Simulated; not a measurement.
# Atomic motion in the optical modes of ZrSeS

ZrSeS, trigonal, space group P3m1 (No. 156). The arrows show how the atoms move in two of the vibrations at the zone centre; half a period later all arrows turn round. Modes computed with LDA by linear response (a plane-wave cutoff of 420 eV and 12 × 12 × 6 k-points), at the computed lattice constants.

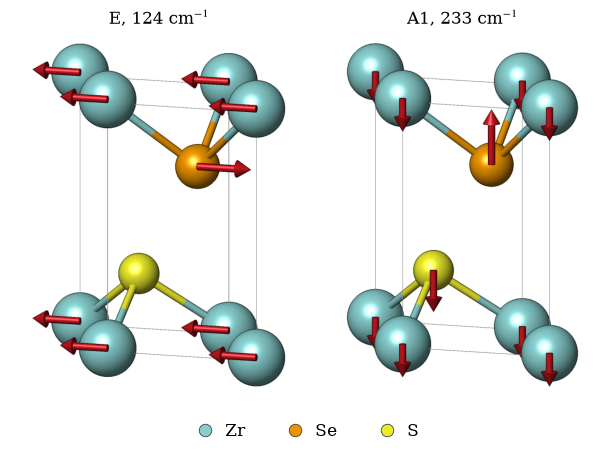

- The E mode at 124 cm⁻¹ is twofold, so the motion can also point elsewhere; in it Se has 52 % of the kinetic energy.
- The A1 mode at 233 cm⁻¹: Se has 61 % of the kinetic energy.

The structure is taken as given: this run doesn't tell whether it is the form that the compound takes at room conditions.

Run time: 56 s on 4 threads of Arm Neoverse V2, shared host (DFPT phonons, LDA, ZrSeS, 3 atoms, k-mesh 12×12×6, cutoff 420 eV).
